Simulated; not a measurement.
# Charge state −1 of V_O in ThSiO4 (I4_1/amd)

Wanted: the geometry of V_O at charge −1 in ThSiO4 (I4_1/amd), and the states that it brings. We take a cell of 48 host atoms with 1 O taken out.

Program: an electronic-structure code. Level of theory: plane-wave PAW DFT, r2SCAN; relaxation and single points of a defect supercell at fixed charge in a uniform background. Results are calculated unless marked as measured.

### Step 1. Starting point

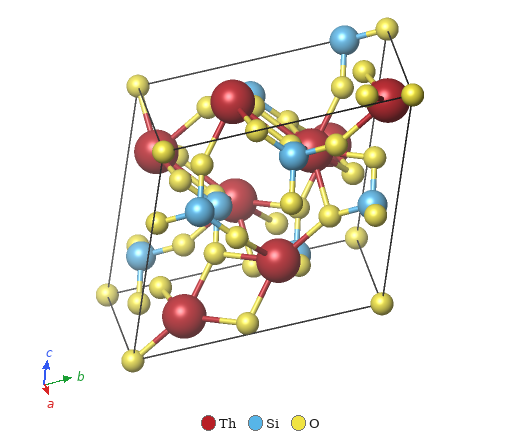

The starting structure, seen slightly off an axis (thorium red, silicon blue, oxygen yellow). Bonds to atoms that aren't drawn are left out. Some periodic images of atoms are drawn too.

The cell holds 47 atoms: 8 Th, 8 Si and 31 O. Its edges and angles: a = 9.549 Å, b = 9.549 Å, c = 10.113 Å, α = 58.0°, β = 58.0°, γ = 64.0°. It derives from ThSiO4 (space group I4_1/amd). Nearest the centre at fractional (0.494, 0.671, 0.506): Si11 at 1.64 Å, Th6 at 2.38 Å, Th4 at 2.47 Å, O30 at 2.52 Å, O33 at 2.75 Å, O46 at 2.75 Å, O42 at 2.86 Å, O20 at 3.07 Å. The cell carries charge −1.

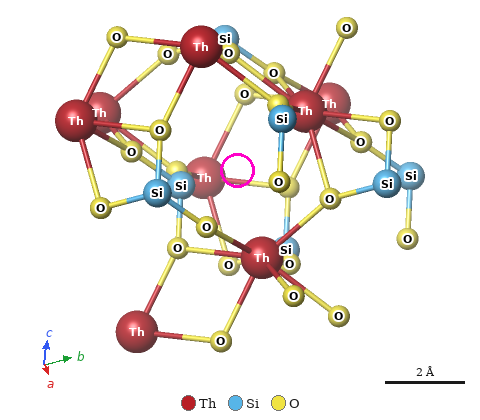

The atoms within 5 Å of the centre. A ring marks the centre wherever it is empty.

The host's dielectric constants go in as inputs: (3.70, 3.70, 3.93) for the electrons alone, (14.53, 14.53, 12.47) with the ions, computed on the host (DFPT, PBEsol, on the r2SCAN cell), and a cell off the functional's own equilibrium shifts the ionic part.

The cell's shortest repeat is 9.5 Å.

Spin is on, and the cell's moment is fixed at 1 μB.

### Step 2. Relaxation, r2SCAN

Each atom starts 0.08 Å or so off its site in a random direction: a symmetric start keeps its symmetry, and would miss off-centre moves and Jahn–Teller distortions. Forces are taken at the zone centre alone. The cell holds 1 electron more than the neutral one, with a uniform background that keeps it neutral on the whole. The electron count is odd, so at least one spin is unpaired; this run locks the moment at 1 μB.

qm1_M1.relax/input.yaml reads:

```yaml
crystal:
  lattice:
    - [0.0, 7.1510808, 6.32788524]
    - [7.1510808, 0.0, 6.32788524]
    - [7.1510808, 7.1510808, 0.0]
  atoms:
    - { symbol: Th, position: [0.0, 0.0, 0.5] }
    - { symbol: Th, position: [0.25, 0.25, 0.75] }
    - { symbol: Th, position: [0.5, 0.5, 0.0] }
    - { symbol: Th, position: [0.75, 0.75, 0.25] }
    - { symbol: Th, position: [0.125, 0.625, 0.375] }
    - { symbol: Th, position: [0.375, 0.875, 0.625] }
    - { symbol: Th, position: [0.625, 0.125, 0.875] }
    - { symbol: Th, position: [0.875, 0.375, 0.125] }
    - { symbol: Si, position: [0.0, 0.0, 0.0] }
    - { symbol: Si, position: [0.25, 0.25, 0.25] }
    - { symbol: Si, position: [0.5, 0.5, 0.5] }
    - { symbol: Si, position: [0.75, 0.75, 0.75] }
    - { symbol: Si, position: [0.125, 0.625, 0.875] }
    - { symbol: Si, position: [0.375, 0.875, 0.125] }
    - { symbol: Si, position: [0.625, 0.125, 0.375] }
    - { symbol: Si, position: [0.875, 0.375, 0.625] }
    - { symbol: O, position: [0.24447616, 0.42069318, 0.25552384] }
    - { symbol: O, position: [0.49447616, 0.67069318, 0.50552384] }
    - { symbol: O, position: [0.74447616, 0.92069318, 0.75552384] }
    - { symbol: O, position: [0.99447616, 0.17069318, 0.00552384] }
    - { symbol: O, position: [0.11947616, 0.79569318, 0.70430682] }
    - { symbol: O, position: [0.36947616, 0.04569318, 0.95430682] }
    - { symbol: O, position: [0.61947616, 0.29569318, 0.20430682] }
    - { symbol: O, position: [0.86947616, 0.54569318, 0.45430682] }
    - { symbol: O, position: [0.04569318, 0.36947616, 0.63052384] }
    - { symbol: O, position: [0.29569318, 0.61947616, 0.88052384] }
    - { symbol: O, position: [0.54569318, 0.86947616, 0.13052384] }
    - { symbol: O, position: [0.79569318, 0.11947616, 0.38052384] }
    - { symbol: O, position: [0.17069318, 0.99447616, 0.82930682] }
    - { symbol: O, position: [0.42069318, 0.24447616, 0.07930682] }
    - { symbol: O, position: [0.67069318, 0.49447616, 0.32930682] }
    - { symbol: O, position: [0.92069318, 0.74447616, 0.57930682] }
    - { symbol: O, position: [0.07930682, 0.25552384, 0.24447616] }
    - { symbol: O, position: [0.32930682, 0.50552384, 0.49447616] }
    - { symbol: O, position: [0.57930682, 0.75552384, 0.74447616] }
    - { symbol: O, position: [0.82930682, 0.00552384, 0.99447616] }
    - { symbol: O, position: [0.20430682, 0.88052384, 0.29569318] }
    - { symbol: O, position: [0.45430682, 0.13052384, 0.54569318] }
    - { symbol: O, position: [0.70430682, 0.38052384, 0.79569318] }
    - { symbol: O, position: [0.95430682, 0.63052384, 0.04569318] }
    - { symbol: O, position: [0.13052384, 0.45430682, 0.86947616] }
    - { symbol: O, position: [0.38052384, 0.70430682, 0.11947616] }
    - { symbol: O, position: [0.63052384, 0.95430682, 0.36947616] }
    - { symbol: O, position: [0.88052384, 0.20430682, 0.61947616] }
    - { symbol: O, position: [0.00552384, 0.82930682, 0.17069318] }
    - { symbol: O, position: [0.25552384, 0.07930682, 0.42069318] }
    - { symbol: O, position: [0.50552384, 0.32930682, 0.67069318] }
    - { symbol: O, position: [0.75552384, 0.57930682, 0.92069318] }
  supercell: [1, 1, 1]
  defects: [{ vacancy: 17 }]
total_charge: -1
basis:
  ecutwfc: 500
  xc_grid: 2
hamiltonian:
  xc: r2scan
kpoints:
  mp_grid: { grid: [1, 1, 1] }
magnetization:
  spin_polarized: true
  initial_magnetization: 1
  spin_locking: { lock_magnetization: hard }
scf:
  occupations: { method: fixed }
  max_iter: 60
output:
  forces: true
  charged_corrections: { epsilon: [3.7, 3.7, 3.93], static_epsilon: [14.53, 14.53, 12.47] }
relax:
  f_tol: 0.03
  max_steps: 80
  random_displacement: { amplitude: 0.08, seed: 8124 }
checkpoint:
  write: "../qm1_M1.relax.run"
  compress: false
  write_wavefunctions: true
  write_every: 100000
```

Launch:

```bash
$ dft run input.yaml --threads 4 --pin off --max-ram 7536MiB --backend cpu --events-out ev --progress --plain --runs-dir out
```

Numbers of over 12 decimals in the logs are rounded to 6 here.

The log of the run:

```text
[... repeated set-up lines and file paths are left out, and long positions are rounded to six places ...]
Warning: This run holds its total moment fixed (magnetization.spin_locking.lock_magnetization: hard) and mixes its density by anderson or broyden (scf.mixing.algorithm, typed or taken by auto). [...]
Engine: dft, aarch64-unknown-linux-gnu
Pseudopotentials: kind: paw
Pseudopotential: Th, paw, valence charge 12, recommended cutoff 500 eV (meta_gga), Th.paw
Pseudopotential: Si, paw, valence charge 4, recommended cutoff 500 eV (meta_gga), Si.paw
Pseudopotential: O, paw, valence charge 6, recommended cutoff 500 eV (meta_gga), O.paw
Functional definition: r2SCAN
  parameter k0 = 0.174
  parameter k1 = 0.065
  parameter a1 = 4.9479
  exchange = r2scan_x(k0 = k0, k1 = k1, a1 = a1)
  correlation = r2scan_c
Crystal: 47 atoms, lattice volume = 647.190 Å³
Basis set: ecut = 500 eV, 16423 PW (Γ), exchange–correlation on 144×144×150 points (8 copies of the dense FFT grid, shifted against one another)
Bands: 205, of which v1, the nominal top of the filled ones, is band 158 counted from 1 (157 counted from 0)
Symmetry: 1 space group operations
k-points: 1
Non-local potential: Th, projectors of the file, l = 0: 3, l = 1: 2, l = 2: 2, l = 3: 3
Non-local potential: Si, projectors of the file, l = 0: 2, l = 1: 2, l = 2: 2
Non-local potential: O, projectors of the file, l = 0: 2, l = 1: 2, l = 2: 1
PAW form: soft (Blöchl's): semilocal exchange-correlation on the pseudo side does not see the compensation charge
PAW frozen core: Th, regenerated for the run's functional (the file was generated under x = pbe(κ = 0.804, μ = 0.219515), c = pbe(β = 0.066725))
PAW frozen core: Si, regenerated for the run's functional (the file was generated under x = pbe(κ = 0.804, μ = 0.219515), c = pbe(β = 0.066725))
PAW frozen core: O, regenerated for the run's functional (the file was generated under x = pbe(κ = 0.804, μ = 0.219515), c = pbe(β = 0.066725))
PAW one-centre angular grid: Th, 974 points (default); XC on 160 Gauss nodes
PAW one-centre angular grid: Si, 302 points (default); XC on 160 Gauss nodes
PAW one-centre angular grid: O, 302 points (default); XC on 160 Gauss nodes
Initial density: superposition of atomic densities (chi_scale 0.1, normalization cell, long waves kept (reshape's long-wave potential 0.12 eV rms))
Starting moments: Σ|m| = 1 μB on 47 of 47 sites
Initial wavefunctions: pseudopotential atomic-orbital guess
Functional: x = r2scan, c = r2scan; τ floored in thin density (d = 2e-4 eV/Å³)
SCF iter   1: F=—  HF=-128773.181529 eV  |F-HF|=—  |Δ(HF+E_count)|=         —  Δρ=3.68e-2 (↑3.68e-2 ↓3.56e-2)  dr2=4.96e1  dr2_τ=1.41e0  dr2_m=2.12e-1  M=1.000 μB ∫|m|=1.085 μB  β_m=1.20  ethr=3.10e-3  ⟨swp⟩=4.0  Hψ=1334  notcnv=0  defer=90
preconditioner: auto → Resta (q_TF=auto, 2.420 Å⁻¹)  ε∞=4.6  [insulator: Δε(μ)=0.217 eV  Ē_g=13.217 eV  n_scr=160 (ndim 8)  ℏωp=25.2 eV  f_vac=0.000  ε∞_Penn≈4.6]
spin=Collinear: Resta preconditioning applied to the charge; magnetization (m = ρ↑ − ρ↓) channel mixes plain (no charge-response kernel on spin).
SCF iter   2: F=—  HF=-128767.744526 eV  |F-HF|=—  |Δ(HF+E_count)|=    5.44e0  Δρ=2.40e-2 (↑2.37e-2 ↓2.40e-2)  dr2=2.20e1  dr2_τ=1.38e-1  dr2_m=1.95e-2  M=1.000 μB ∫|m|=1.146 μB  β_m=1.20  ethr=3.10e-3  ⟨swp⟩=3.0  Hψ=764  notcnv=0  defer=84  κ⁻¹=1.0e0(r=1)
SCF iter   3: F=—  HF=-128766.190894 eV  |F-HF|=—  |Δ(HF+E_count)|=    1.55e0  Δρ=1.78e-2 (↑1.78e-2 ↓1.29e-2)  dr2=6.76e0  dr2_τ=7.94e-2  dr2_m=2.25e-1  M=1.000 μB ∫|m|=1.205 μB  β_m=1.20  ethr=3.10e-3  ⟨swp⟩=4.0  Hψ=1015  notcnv=0  defer=78  κ⁻¹=1.4e-1(r=2)
SCF iter   4: F=—  HF=-128766.113322 eV  |F-HF|=—  |Δ(HF+E_count)|=   7.76e-2  Δρ=1.12e-2 (↑1.12e-2 ↓1.07e-2)  dr2=3.86e0  dr2_τ=3.45e-2  dr2_m=8.95e-3  M=1.000 μB ∫|m|=1.205 μB  β_m=1.20  ethr=2.15e-3  ⟨swp⟩=3.5  Hψ=774  notcnv=0  defer=84  κ⁻¹=3.4e-2(r=3)
SCF iter   5: F=—  HF=-128766.320739 eV  |F-HF|=—  |Δ(HF+E_count)|=   2.07e-1  Δρ=1.39e-2 (↑1.39e-2 ↓4.60e-3)  dr2=3.64e0  dr2_τ=5.57e-2  dr2_m=2.48e-1  M=1.000 μB ∫|m|=1.214 μB  β_m=1.20  ethr=1.23e-3  ⟨swp⟩=5.0  Hψ=887  notcnv=0  defer=92  κ⁻¹=1.5e-2(r=4)
SCF iter   6: F=—  HF=-128766.286836 eV  |F-HF|=—  |Δ(HF+E_count)|=   3.39e-2  Δρ=1.10e-2 (↑1.10e-2 ↓4.50e-3)  dr2=2.79e0  dr2_τ=3.10e-2  dr2_m=1.18e-1  M=1.000 μB ∫|m|=1.192 μB  β_m=1.20  ethr=1.15e-3  ⟨swp⟩=4.0  Hψ=408  notcnv=0  defer=87  κ⁻¹=2.6e-3(r=5)
SCF iter   7: F=—  HF=-128766.150117 eV  |F-HF|=—  |Δ(HF+E_count)|=   1.37e-1  Δρ=6.03e-3 (↑6.03e-3 ↓2.93e-3)  dr2=5.97e-1  dr2_τ=1.40e-2  dr2_m=5.36e-2  M=1.000 μB ∫|m|=1.119 μB  β_m=1.20  ethr=8.87e-4  ⟨swp⟩=5.5  Hψ=474  notcnv=0  defer=90  κ⁻¹=1.1e-3(r=6)
SCF iter   8: F=—  HF=-128766.231153 eV  |F-HF|=—  |Δ(HF+E_count)|=   8.10e-2  Δρ=6.83e-3 (↑6.83e-3 ↓1.71e-3)  dr2=8.79e-1  dr2_τ=9.82e-3  dr2_m=6.39e-2  M=1.000 μB ∫|m|=1.112 μB  β_m=1.20  ethr=1.90e-4  ⟨swp⟩=5.5  Hψ=479  notcnv=0  defer=91  κ⁻¹=1.1e-3(r=7)
SCF iter   9: F=—  HF=-128766.228958 eV  |F-HF|=—  |Δ(HF+E_count)|=   2.19e-3  Δρ=6.45e-3 (↑6.45e-3 ↓1.72e-3)  dr2=8.01e-1  dr2_τ=8.75e-3  dr2_m=5.53e-2  M=1.000 μB ∫|m|=1.108 μB  β_m=1.20  ethr=1.90e-4  ⟨swp⟩=1.5  Hψ=428  notcnv=0  defer=90  κ⁻¹=1.8e-5(r=8)
SCF iter  10: F=—  HF=-128766.204334 eV  |F-HF|=—  |Δ(HF+E_count)|=   2.46e-2  Δρ=3.81e-3 (↑3.81e-3 ↓1.65e-3)  dr2=2.96e-1  dr2_τ=2.85e-3  dr2_m=1.64e-2  M=1.000 μB ∫|m|=1.106 μB  β_m=1.20  ethr=1.90e-4  ⟨swp⟩=5.5  Hψ=352  notcnv=0  defer=91  κ⁻¹=1.4e-5(r=8)
SCF iter  11: F=—  HF=-128766.203007 eV  |F-HF|=—  |Δ(HF+E_count)|=   1.33e-3  Δρ=2.49e-3 (↑2.49e-3 ↓9.48e-4)  dr2=1.08e-1  dr2_τ=1.62e-3  dr2_m=9.49e-3  M=1.000 μB ∫|m|=1.133 μB  β_m=1.20  ethr=9.41e-5  ⟨swp⟩=7.5  Hψ=976  notcnv=0  defer=90  κ⁻¹=1.9e-5(r=8)
SCF iter  12: F=—  HF=-128766.208280 eV  |F-HF|=—  |Δ(HF+E_count)|=   5.27e-3  Δρ=2.19e-3 (↑2.19e-3 ↓5.75e-4)  dr2=9.43e-2  dr2_τ=1.10e-3  dr2_m=7.31e-3  M=1.000 μB ∫|m|=1.128 μB  β_m=1.20  ethr=3.42e-5  ⟨swp⟩=4.5  Hψ=403  notcnv=0  defer=91  κ⁻¹=1.9e-5(r=8)
SCF iter  13: F=—  HF=-128766.204666 eV  |F-HF|=—  |Δ(HF+E_count)|=   3.61e-3  Δρ=6.48e-4 (↑6.48e-4 ↓4.46e-4)  dr2=9.28e-3  dr2_τ=1.12e-4  dr2_m=4.62e-4  M=1.000 μB ∫|m|=1.118 μB  β_m=1.20  ethr=3.00e-5  ⟨swp⟩=5.0  Hψ=407  notcnv=0  defer=91  κ⁻¹=4.1e-5(r=8)
SCF iter  14: F=—  HF=-128766.205909 eV  |F-HF|=—  |Δ(HF+E_count)|=   1.24e-3  Δρ=7.41e-4 (↑7.41e-4 ↓2.72e-4)  dr2=9.68e-3  dr2_τ=1.18e-4  dr2_m=7.01e-4  M=1.000 μB ∫|m|=1.116 μB  β_m=1.20  ethr=2.95e-6  ⟨swp⟩=5.5  Hψ=742  notcnv=0  defer=91  κ⁻¹=3.6e-5(r=8)
[...]
SCF iter   7: F=—  HF=-128769.916714 eV  |F-HF|=—  |Δ(HF+E_count)|=   4.05e-6  Δρ=1.42e-5 (↑1.42e-5 ↓1.29e-5)  dr2=6.19e-6  dr2_τ=4.14e-8  dr2_m=9.45e-8  M=1.000 μB ∫|m|=1.097 μB  β_m=1.20  ethr=3.87e-9  ⟨swp⟩=2.5  Hψ=641  notcnv=0  defer=76  κ⁻¹=9.2e-5(r=6)
SCF iter   8: F=—  HF=-128769.916715 eV  |F-HF|=—  |Δ(HF+E_count)|=   1.77e-6  Δρ=6.21e-6 (↑6.21e-6 ↓6.08e-6)  dr2=9.36e-7  dr2_τ=1.46e-8  dr2_m=5.53e-8  M=1.000 μB ∫|m|=1.098 μB  β_m=1.20  ethr=1.97e-9  ⟨swp⟩=3.5  Hψ=643  notcnv=0  defer=76  κ⁻¹=3.5e-5(r=7)
SCF iter   9: F=—  HF=-128769.916716 eV  |F-HF|=—  |Δ(HF+E_count)|=   4.78e-7  Δρ=3.71e-6 (↑3.66e-6 ↓3.71e-6)  dr2=3.70e-7  dr2_τ=3.45e-9  dr2_m=1.11e-8  M=1.000 μB ∫|m|=1.098 μB  β_m=1.20  ethr=2.97e-10  ⟨swp⟩=3.0  Hψ=642  notcnv=0  defer=76  κ⁻¹=9.1e-6(r=8)
SCF iter  10: F=—  HF=-128769.916716 eV  |F-HF|=—  |Δ(HF+E_count)|=   1.55e-7  Δρ=2.50e-6 (↑2.50e-6 ↓2.28e-6)  dr2=1.48e-7  dr2_τ=1.95e-9  dr2_m=4.99e-9  M=1.000 μB ∫|m|=1.098 μB  β_m=1.20  ethr=1.18e-10  ⟨swp⟩=3.5  Hψ=681  notcnv=0  defer=76  κ⁻¹=7.6e-5(r=8)
SCF iter  11: F=—  HF=-128769.916716 eV  |F-HF|=—  |Δ(HF+E_count)|=   4.63e-8  Δρ=1.35e-6 (↑1.35e-6 ↓1.11e-6)  dr2=3.63e-8  dr2_τ=4.78e-10  dr2_m=8.57e-10  M=1.000 μB ∫|m|=1.098 μB  β_m=1.20  ethr=3.17e-11  ⟨swp⟩=5.5  Hψ=1269  notcnv=0  κ⁻¹=2.3e-5(r=8)
SCF iter  12: F=-128769.916716 eV  HF=-128769.916716 eV  |F-HF|=3.30e-9  |Δ(HF+E_count)|=   6.26e-9  Δρ=6.60e-7 (↑6.60e-7 ↓6.27e-7)  dr2=7.68e-9  dr2_τ=1.08e-10  dr2_m=2.23e-10  M=1.000 μB ∫|m|=1.098 μB  ethr=1.15e-11  ⟨swp⟩=4.5  Hψ=1040  notcnv=0
SCF 9 converged in 12 iterations: F = -128769.916716 eV  dr2 = 7.68e-9
relax step   9: F+E_penalty+E_count = -128769.91671603 eV  Δ(F+E_penalty+E_count) = -1.401e-3 eV  max|allowed force component| = 2.248e-2 eV/Å  Δτ_max = 0.0162 Å  (12 SCF iters, accepted)
NSCF: frozen V_eff on 1 k-points
the band table was solved once a step of the walk had ended and its energy, with any forces and stress, was formed, with the checks that follow a solve (2010 applications of the Hamiltonian). They found nothing against the state; [...]
iter 1 solved again at ethr=2.43e-12 eV; its pass at ethr=3.10e-3 eV (dr2=7.66e-9 eV) is discarded
SCF iter   1: F=—  HF=-128769.916716 eV  |F-HF|=—  |Δ(HF+E_count)|=         —  Δρ=6.60e-7 (↑6.60e-7 ↓6.27e-7)  dr2=7.68e-9  dr2_τ=1.08e-10  dr2_m=2.22e-10  M=1.000 μB ∫|m|=1.098 μB  β_m=1.20  ethr=2.43e-12  ⟨swp⟩=2.0  Hψ=1455  notcnv=0
SCF iter   2: F=-128769.916716 eV  HF=-128769.916716 eV  |F-HF|=2.71e-9  |Δ(HF+E_count)|=   2.60e-9  Δρ=5.38e-7 (↑5.38e-7 ↓4.61e-7)  dr2=5.15e-9  dr2_τ=5.74e-11  dr2_m=8.09e-11  M=1.000 μB ∫|m|=1.098 μB  ethr=2.43e-12  ⟨swp⟩=3.5  Hψ=725  notcnv=0
SCF 10 converged in 2 iterations: F = -128769.916716 eV  dr2 = 5.15e-9
NSCF: frozen V_eff on 1 k-points
the band table was solved once a step of the walk had ended and its energy, with any forces and stress, was formed, with the checks that follow a solve (1379 applications of the Hamiltonian). They found nothing against the state; [...]
SCF converged after 2 iterations
Stability not checked: this state was not tested for a lower state beside it, because the mixer in use, unlike msr1, does not test its closes by its own steps (another_mixer; see scf.mixing.algorithm and scf.lower_state_search)
Magnetization: 1.0000 μB (158.0000 up, 157.0000 down)
Absolute magnetization: 1.0997 μB (∫|ρ↑−ρ↓|, with the PAW one-centre terms)
Spin contamination: 0.0044 ħ² per cell (⟨S²⟩ above its minimum at these occupations)
Per-site moments (μB) at R_I (Å): [(0.00212203, 0.972161), (0.00249287, 0.974300), (0.00997943, 0.978128), [... 44 left out ...]
Free energy (F): -128769.916716 eV
Harris-Foulkes:  -128769.916716 eV  (|F-HF|=2.71e-9)
Internal energy: -128769.916716 eV  (E = F + TS)
E sigma→0 (E₀):  -128769.916716 eV
Fermi energy:    12.069578 (↑ 12.069578, ↓ 9.230971) eV
--- Per-component energies (eV) ---
  E_band       = -627.866443
  E_kinetic    = 7724.355992
  E_local      = -15533.396256  (includes V_loc(G=0)·N_el)
  E_nonlocal   = 2903.221849
  E_hartree    = 5397.433984
  E_xc         = -5719.090953
  E_vxc        = -5311.088434  (∫ρ·V_xc dr)
  E_paw        = -105725.780555  (= ΣΔE_a)
  E_vpaw       = -1520.305348  (= ΣTr[D̂ρ^β])
  E_aug_tail   = 0.033938  (compensation charges beyond the density's cutoff)
  E_vtau       = 314.443679  (kinetic-family band-sum trace: ∫τ·v_τ [+ j·A + Jᵃ·Aᵃ] dr)
  E_ewald      = -17816.275476
  E_core_change = -0.419238  (= ΣΔE_core)
  E_smearing   = -0.000000  (= −TS)
  E_closure    = -0.000000  (closes the sum)
  E_deformation_potential = -17.228516  (in the stress; not in F)
  Σ components = -128769.916716   (vs F -128769.916716, Δ=0.00e0)
--- Forces (eV/Å), atoms counted from 1 ---
  atom   1  Th     0.00539443    -0.00698938     0.00406009
  atom   2  Th     0.00087790    -0.00084015    -0.02248685
  [... 1 atom left out ...]
  atom   4  Th     0.01269713    -0.00705106     0.00766906
  [... 1 atom left out ...]
  atom   6  Th    -0.00333305    -0.01503339     0.01785716
  [... 4 atoms left out ...]
  atom  11  Si     0.00127951     0.01880752     0.01737236
  [... 8 atoms left out ...]
  atom  20  O     -0.00073628    -0.00340309    -0.00397470
  [... 4 atoms left out ...]
  atom  25  O      0.00084300     0.00009827    -0.01546995
  atom  26  O      0.00650986     0.00992791    -0.00030645
  [... 3 atoms left out ...]
  atom  30  O      0.00131695    -0.01506664    -0.00213645
  [... 2 atoms left out ...]
  atom  33  O     -0.00636626    -0.01187197     0.01499185
  [... 8 atoms left out ...]
  atom  42  O     -0.00798566    -0.00322986     0.01721305
  [... 3 atoms left out ...]
  atom  46  O     -0.01968631     0.01564534    -0.01661447
  [... 1 atom left out ...]
  max |Σ_I F_I| component: 3.73e-4 eV/Å
--- Charged-cell corrections in eV (Makov–Payne, q = -1.000 e, ε = [14.530, 14.530, 12.470]) ---
  F (periodic)     = -128769.916716  (uncorrected; the corrections below are reported, never added to it)
  E_corr1          = +0.174104  (monopole, q²α_M/2ε̄L, of the cell on which ε is isotropic)
  F Makov-Payne    = -128769.742612  (F + E_corr1; no measured alignment; for a localised charge, not one spread in a band: unchecked)
  no potential alignment in this run, which stands beside a crystal: run the host's input off dft write-host-input, and read the two finished runs by dft place-levels (neither reads a slab, a wire or a sheet, whose cell leaves a vacuum)
--- Band table (eV) ---
  k-point 0 ↑: bands = ["-30.3681", "-30.3548", "-30.2977", "-30.2496", [... 197 left out ...] "13.8569", "13.8749", "13.8905", "13.9282"]
  k-point 0 ↓: bands = ["-30.3658", "-30.3466", "-30.2936", "-30.2483", [... 197 left out ...] "13.8846", "13.9135", "13.9248", "13.9598"]
--- Relaxed structure (9 steps of the walk, 8 accepted, 0 SCFs on fresh bases) ---
  F+E_penalty+E_count = -128769.91671603 eV   max|allowed force component| = 2.248e-2 eV/Å
  atoms:
    - { symbol: Th, position: [0.002645, -0.001384, 0.499330] }
    - { symbol: Th, position: [0.253295, 0.249975, 0.747208] }
    [... 1 atom left out ...]
    - { symbol: Th, position: [0.746115, 0.748707, 0.256692] }
    [... 1 atom left out ...]
    - { symbol: Th, position: [0.385359, 0.865878, 0.618067] }
    [... 4 atoms left out ...]
    - { symbol: Si, position: [0.486625, 0.523968, 0.506656] }
    [... 8 atoms left out ...]
    - { symbol: O, position: [0.114871, 0.797169, 0.707013] }
    [... 4 atoms left out ...]
    - { symbol: O, position: [0.298295, 0.617143, 0.877844] }
    - { symbol: O, position: [0.545335, 0.872641, 0.128793] }
    [... 3 atoms left out ...]
    - { symbol: O, position: [0.666761, 0.498405, 0.336258] }
    [... 2 atoms left out ...]
    - { symbol: O, position: [0.327292, 0.499634, 0.494435] }
    [... 8 atoms left out ...]
    - { symbol: O, position: [0.630296, 0.964512, 0.359884] }
    [... 3 atoms left out ...]
    - { symbol: O, position: [0.499954, 0.335626, 0.674518] }
    [... 1 atom left out ...]
```

Run time: 3.2 min. Hardware: 4 threads of Arm Neoverse V1, shared host; peak memory 1.5 GiB; 13 min of CPU time.

(Continued in part 2 of 2.)

[Logs are printed without paths, hosts, clocks, repeated set-up lines and the standing remarks that a program may print on its own settings, such as how far it seeks lower states.]

[Hosts, paths, dates, database ids (printed as entryN), source tags and the programs' standing remarks are cut or masked in the printed files.]

[A defect's name tells the site on which it was built; relaxed atoms can leave that site.]

[For some hosts the program warned that the k-mesh of the response run may be too coarse for force constants and the static dielectric constant; such warnings are not shown here.]
